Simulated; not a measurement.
# Electron bands of MgH₂O₂

A single layer of MgH₂O₂ with a hexagonal cell, 4.0 Å from its lowest to its highest nuclei, a = 3.186 Å in the plane. The plot shows bands taken from a PBE calculation by the program (a plane-wave cutoff of 420 eV and 10 × 10 × 1 k-points). Zero is the top of the valence band.

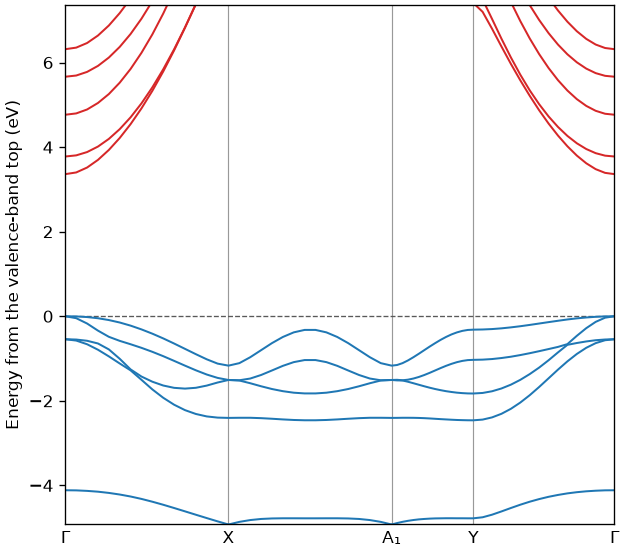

Both band edges lie at Γ on this path. The gap is 3.36 eV and direct on this path, to within 0.01 eV. The uppermost set of filled bands, four in number, spans 2.5 eV on these lines. PBE as a rule gives too small a gap, so the measured one is probably larger.

| point | highest filled (eV) | lowest empty (eV) | difference (eV) |
| --- | --- | --- | --- |
| Γ | 0.00 | 3.36 | 3.36 |
| X | −1.17 | 8.63 | 9.80 |
| A₁ | −1.17 | 8.63 | 9.80 |
| Y | −0.32 | 7.41 | 7.73 |

Some of these levels lie outside the frame of the plot.

Measured cost: 2.6 s on 4 threads of Intel Xeon Platinum 8375C at 2.90GHz (Ice Lake), shared host (SCF and bands, PBE, MgH2O2, 5 atoms, k-mesh 10×10×1, cutoff 420 eV).
